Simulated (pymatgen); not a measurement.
# Indexing a cubic powder pattern

The plot shows the powder lines of a cubic crystal, for Cu Kα₁ radiation (1.5406 Å). The first six lines stand at 2θ = 23.14°, 32.95°, 40.65°, 47.29°, 53.29° and 58.84°. What is the lattice, and how long is the edge of its cell?

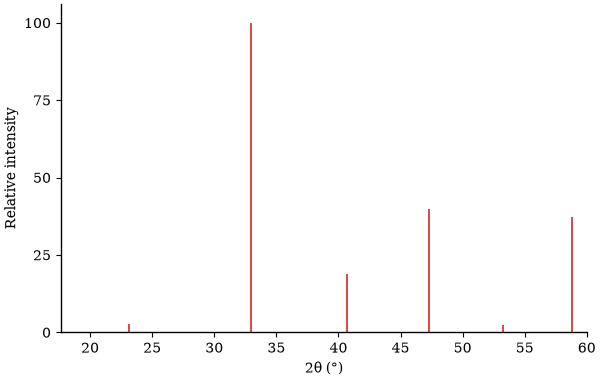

**Answer.**

For a cubic cell sin² θ = λ²(h² + k² + l²)/(4a²), so the values of sin² θ stand to each other as sums of three squares. Divided by the first they are whole numbers already:

| 2θ (°) | sin² θ | ratio to the first | whole number | hkl | a (Å) |
| --- | --- | --- | --- | --- | --- |
| 23.14 | 0.04023 | 1.000 | 1 | 100 | 3.841 |
| 32.95 | 0.08043 | 1.999 | 2 | 110 | 3.841 |
| 40.65 | 0.12065 | 2.999 | 3 | 111 | 3.841 |
| 47.29 | 0.16086 | 3.999 | 4 | 200 | 3.841 |
| 53.29 | 0.20112 | 5.000 | 5 | 210 | 3.841 |
| 58.84 | 0.24129 | 5.998 | 6 | 211 | 3.841 |

The sums are 1, 2, 3, 4, 5, 6. Lines such as (100), which mixes even and odd indices and has an odd sum, rule out both face and body centring, so the lattice is primitive. Each line then gives a = λ√(h² + k² + l²)/(2 sin θ); the mean is 3.841 Å. The pattern is a simulation for SrVO₃, whose cell in it measures 3.841 Å. Lines under 1 % of the strongest are left out.

Run time: 2.6 s on 1 thread of Arm Neoverse N1, shared host (pymatgen, X-ray powder pattern, SrVO3).
